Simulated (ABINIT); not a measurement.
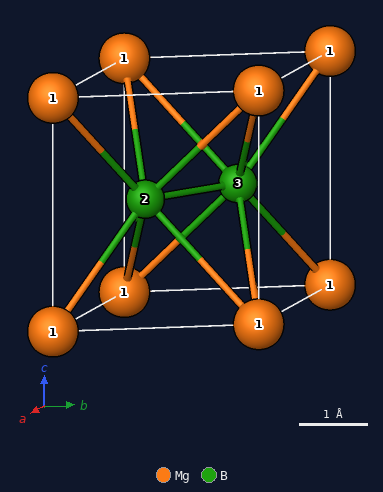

*The input geometry (ball-and-stick view of the cell of the calculation, seen slightly off an axis; atoms are numbered from 1 in the order of the input). An atom can appear more than once, as a periodic image.*

# MgB₂: positron calculation (part 1 of 2)

- system: MgB₂ (P6/mmm, 3 atoms in the cell)
- method: Kohn-Sham DFT of a periodic cell, PBE, JTH PAW PBE v2.0, no spin polarisation (ABINIT 10.8.3)

The structure derives from an entry of the Crystallography Open Database.

Input file:
```
ndtset 2

pp_dirpath "./"
pseudos "Mg.GGA_PBE-JTH.xml, B.GGA_PBE-JTH.xml"

acell 3.085 3.085 3.523 Angstrom
rprim
     1.0000000000     0.0000000000     0.0000000000
    -0.5000000000     0.8660254038     0.0000000000
     0.0000000000     0.0000000000     1.0000000000
ntypat 2
znucl 12 5
natom 3
typat 1 2 2
xred
            0.0            0.0            0.0
            2/3            1/3            1/2
            1/3            2/3            1/2

ecut 14.0
pawecutdg 28.0

ixc 11

nstep 80

iomode 3
prteig 0
prtebands 0
prtwf 0

kptopt1 1
ngkpt1 7 7 6
nshiftk1 1
shiftk1 0.0 0.0 0.0
nband1 12
occopt1 3
tsmear1 0.05 eV
tolvrs1 1.0e-10
prtden1 1

positron2 1
ixcpositron2 31
getden2 1
kptopt2 0
nkpt2 1
kpt2 0.0 0.0 0.0
nband2 1
occopt2 2
occ2 1.0
posocc2 1.0
toldfe2 1.0e-7
nline2 10
nnsclo2 2
optforces2 0
optstress2 0
prtden2 0
```

Hardware: 1 thread of Arm Neoverse V1, 24 GiB of memory available, shared host.

Launched with:
```bash
abinit run.abi > log 2>&1
```

The program's output:
```
.Version 10.8.3 of ABINIT
 DATASET    1 : space group P6/m m m (#191); Bravais hP (primitive hexag.)
================================================================================
 Values of the parameters that define the memory need for DATASET  1.
     intxc =       0    ionmov =       0      iscf =      17    lmnmax =       8
     lnmax =       4     mgfft =      24  mpssoang =       2    mqgrid =    3001
     natom =       3  nloc_mem =       2    nspden =       1   nspinor =       1
    nsppol =       1      nsym =      24    n1xccc =       1    ntypat =       2
    occopt =       3   xclevel =       2
       mpw =         508          nfft =        9600          nkpt =          32
 PAW method is used; the additional fine FFT grid is defined by:
   mgfftf=        32    nfftf =     28800
================================================================================
================================================================================

 DATASET    2 : space group P6/m m m (#191); Bravais hP (primitive hexag.)
================================================================================
 Values of the parameters that define the memory need for DATASET  2.
     intxc =       0    ionmov =       0      iscf =      17    lmnmax =       8
     lnmax =       4     mgfft =      24  mpssoang =       2    mqgrid =    3001
     natom =       3  nloc_mem =       2    nspden =       1   nspinor =       1
    nsppol =       1      nsym =      24    n1xccc =       1    ntypat =       2
    occopt =       2   xclevel =       2
       mpw =         234          nfft =        9600          nkpt =           1
 PAW method is used; the additional fine FFT grid is defined by:
   mgfftf=        32    nfftf =     28800
================================================================================
================================================================================

--------------------------------------------------------------------------------
------------- Echo of variables that govern the present computation ------------
--------------------------------------------------------------------------------
 -outvars: echo values of preprocessed input variables --------
            acell      5.8298050984E+00  5.8298050984E+00  6.6575051416E+00 Bohr
              amu      2.43050000E+01  1.08110000E+01
             ecut      1.40000000E+01 Hartree
           getden1          0
           getden2          1
              ixc          11
      ixcpositron1          1
      ixcpositron2         31
           jdtset        1    2
           kptopt1          1
           kptopt2          0
         kptrlatt        7    0    0      0    7    0      0    0    6
          kptrlen1     3.99450308E+01
          kptrlen2     3.00000000E+01
            natom           3
            nband1         12
            nband2          1
           ndtset           2
            ngfft          20      20      24
          ngfftdg          30      30      32
             nkpt1         32
             nkpt2          1
            nline1          4
            nline2         10
           nnsclo1          0
           nnsclo2          2
            nstep          80
             nsym          24
           ntypat           2
           occopt1          3
           occopt2          2
        optforces1          2
        optforces2          0
        optstress1          1
        optstress2          0
        pawecutdg      2.80000000E+01 Hartree
         positron1          0
         positron2          1
           prtden1          1
           prtden2          0
        prtebands           0
           prteig           0
            prtwf           0
            rprim      1.0000000000E+00  0.0000000000E+00  0.0000000000E+00
                      -5.0000000000E-01  8.6602540380E-01  0.0000000000E+00
                       0.0000000000E+00  0.0000000000E+00  1.0000000000E+00
           shiftk1     0.00000000E+00  0.00000000E+00  0.00000000E+00
           shiftk2     5.00000000E-01  5.00000000E-01  5.00000000E-01
          spgroup         191
           toldfe1     0.00000000E+00 Hartree
           toldfe2     1.00000000E-07 Hartree
           tolvrs1     1.00000000E-10
           tolvrs2     0.00000000E+00
           tsmear1     1.83746611E-03 Hartree
           tsmear2     1.00000000E-02 Hartree
            typat      1  2  2
           useylm           1
           xangst      0.0000000000E+00  0.0000000000E+00  0.0000000000E+00
                       1.5425000000E+00  8.9056279024E-01  1.7615000000E+00
                       3.5833971265E-17  1.7811255805E+00  1.7615000000E+00
            xcart      0.0000000000E+00  0.0000000000E+00  0.0000000000E+00
                       2.9149025492E+00  1.6829197715E+00  3.3287525708E+00
                       6.7716391695E-17  3.3658395430E+00  3.3287525708E+00
             xred      0.0000000000E+00  0.0000000000E+00  0.0000000000E+00
                       6.6666666667E-01  3.3333333333E-01  5.0000000000E-01
                       3.3333333333E-01  6.6666666667E-01  5.0000000000E-01
            znucl       12.00000    5.00000

================================================================================

 chkinp: Checking input parameters for consistency, jdtset=   1.

 chkinp: Checking input parameters for consistency, jdtset=   2.

================================================================================
== DATASET  1 ==================================================================

--- !DatasetInfo
iteration_state: {dtset: 1, }
dimensions: {natom: 3, nkpt: 32, mband: 12, nsppol: 1, nspinor: 1, nspden: 1, mpw: 508, }
cutoff_energies: {ecut:  14.0, pawecutdg:  28.0, }
electrons: {nelect:   1.60000000E+01, charge:   0.00000000E+00, occopt:   3.00000000E+00, tsmear:   1.83746611E-03, }
meta: {optdriver: 0, ionmov: 0, optcell: 0, iscf: 17, paral_kgb: 0, }
...

 Exchange-correlation functional for the present dataset will be:
  GGA: Perdew-Burke-Ernzerhof functional - ixc=11
  J.P.Perdew, K.Burke, M.Ernzerhof, PRL 77, 3865 (1996)

 Real(R)+Recip(G) space primitive vectors, cartesian coordinates (Bohr,Bohr^-1):
 R(1)=  5.8298051  0.0000000  0.0000000  G(1)=  0.1715323  0.0990342  0.0000000
 R(2)= -2.9149025  5.0487593  0.0000000  G(2)=  0.0000000  0.1980685  0.0000000
 R(3)=  0.0000000  0.0000000  6.6575051  G(3)=  0.0000000  0.0000000  0.1502064
 Unit cell volume ucvol=  1.9595223E+02 bohr^3
 Angles (23,13,12)=  9.00000000E+01  9.00000000E+01  1.20000000E+02 degrees

 Coarse grid specifications (used for wave-functions):

 getcut: wavevector=  0.0000  0.0000  0.0000  ngfft=  20  20  24
         ecut(hartree)=     14.000   => boxcut(ratio)=   2.03679

 Fine grid specifications (used for densities):

 getcut: wavevector=  0.0000  0.0000  0.0000  ngfft=  30  30  32
         ecut(hartree)=     28.000   => boxcut(ratio)=   2.01788

--- Pseudopotential description ------------------------------------------------
- pspini: atom type   1  psp file is ./Mg.GGA_PBE-JTH.xml
 Pseudopotential format is: paw10
 basis_size (lnmax)=  4 (lmn_size=  8), orbitals=   0   0   1   1
 Spheres core radius: rc_sph= 1.90157919
 Shapefunction is SIN type: shapef(r)=[sin(pi*r/rshp)/(pi*r/rshp)]**2
 Radius for shape functions =  1.70710089
 Compensation charge density is not taken into account in XC energy/potential

- pspini: atom type   2  psp file is ./B.GGA_PBE-JTH.xml
 Pseudopotential format is: paw10
 basis_size (lnmax)=  4 (lmn_size=  8), orbitals=   0   0   1   1
 Spheres core radius: rc_sph= 1.70616958
 Shapefunction is SIN type: shapef(r)=[sin(pi*r/rshp)/(pi*r/rshp)]**2
 Radius for shape functions =  1.40269776
 Compensation charge density is not taken into account in XC energy/potential

   3.19844030E+02                                ecore*ucvol(ha*bohr**3)
--------------------------------------------------------------------------------

================================================================================

--- !BeginCycle
iteration_state: {dtset: 1, }
solver: {iscf: 17, nstep: 80, nline: 4, wfoptalg: 10, }
tolerances: {tolvrs: 1.00E-10, }
...

     iter   Etot(hartree)      deltaE(h)  residm     nres2
 ETOT  1  -68.051353576412    -6.805E+01 8.720E+00 4.272E+00
 ETOT  2  -69.332861392898    -1.282E+00 3.015E-02 1.215E+00
 ETOT  3  -69.310987772757     2.187E-02 1.289E-02 1.373E-01
 ETOT  4  -69.309933232653     1.055E-03 7.502E-03 2.011E-02
 ETOT  5  -69.309994139604    -6.091E-05 2.601E-03 5.114E-03
 ETOT  6  -69.309924183802     6.996E-05 1.380E-03 1.393E-04
 ETOT  7  -69.309924094795     8.901E-08 3.912E-04 3.316E-05
 ETOT  8  -69.309923851400     2.434E-07 1.812E-04 8.827E-07
 ETOT  9  -69.309923842089     9.311E-09 6.568E-05 2.457E-08
 ETOT 10  -69.309923842339    -2.497E-10 3.528E-05 4.354E-09
 ETOT 11  -69.309923842497    -1.580E-10 1.181E-05 2.318E-10
 ETOT 12  -69.309923842543    -4.673E-11 6.646E-06 1.176E-11

 At SCF step   12       nres2   =  1.18E-11 < tolvrs=  1.00E-10 =>converged.

 Cartesian components of stress tensor (hartree/bohr^3)
  sigma(1 1)=  7.96646130E-05  sigma(3 2)=  0.00000000E+00
  sigma(2 2)=  7.96646127E-05  sigma(3 1)=  0.00000000E+00
  sigma(3 3)= -3.16794846E-06  sigma(2 1)=  0.00000000E+00

--- !ResultsGS
iteration_state: {dtset: 1, }
comment   : Summary of ground state results
lattice_vectors:
- [  5.8298051,   0.0000000,   0.0000000, ]
- [ -2.9149025,   5.0487593,   0.0000000, ]
- [  0.0000000,   0.0000000,   6.6575051, ]
lattice_lengths: [   5.82981,    5.82981,    6.65751, ]
lattice_angles: [ 90.000,  90.000, 120.000, ] # degrees, (23, 13, 12)
lattice_volume:   1.9595223E+02
convergence: {deltae: -4.673E-11, res2:  1.176E-11, residm:  6.646E-06, diffor: null, }
etotal    :  -6.93099238E+01
entropy   :   0.00000000E+00
fermie    :   2.51394031E-01
cartesian_stress_tensor: # hartree/bohr^3
- [  7.96646130E-05,   0.00000000E+00,   0.00000000E+00, ]
- [  0.00000000E+00,   7.96646127E-05,   0.00000000E+00, ]
- [  0.00000000E+00,   0.00000000E+00,  -3.16794846E-06, ]
pressure_GPa:  -1.5315E+00
xred      :
- [  0.0000E+00,   0.0000E+00,   0.0000E+00, Mg]
- [  6.6667E-01,   3.3333E-01,   5.0000E-01,  B]
- [  3.3333E-01,   6.6667E-01,   5.0000E-01,  B]
cartesian_forces: # hartree/bohr
- [ -0.00000000E+00,  -0.00000000E+00,  -0.00000000E+00, ]
- [ -9.23751370E-29,  -1.06665620E-28,  -0.00000000E+00, ]
- [  9.23751370E-29,   1.06665620E-28,  -0.00000000E+00, ]
force_length_stats: {min:   0.00000000E+00, max:   1.41105353E-28, mean:   9.40702350E-29, }
...

 Integrated electronic density in atomic spheres:
 ------------------------------------------------
 Atom  Sphere_radius  Integrated_density
    1        1.90158          8.27115708
    2        1.70617          1.78434555
    3        1.70617          1.78434555

================================================================================

 ----iterations are completed or convergence reached----

 Mean square residual over all n,k,spin=   36.466E-09; max=  66.464E-07
 reduced coordinates (array xred) for    3 atoms
       0.000000000000      0.000000000000      0.000000000000
       0.666666666667      0.333333333333      0.500000000000
       0.333333333333      0.666666666667      0.500000000000
 rms dE/dt=  2.8383E-28; max dE/dt=  5.3853E-28; dE/dt below (all hartree)
    1       0.000000000000      0.000000000000      0.000000000000
    2       0.000000000000      0.000000000000      0.000000000000
    3      -0.000000000000     -0.000000000000      0.000000000000
```
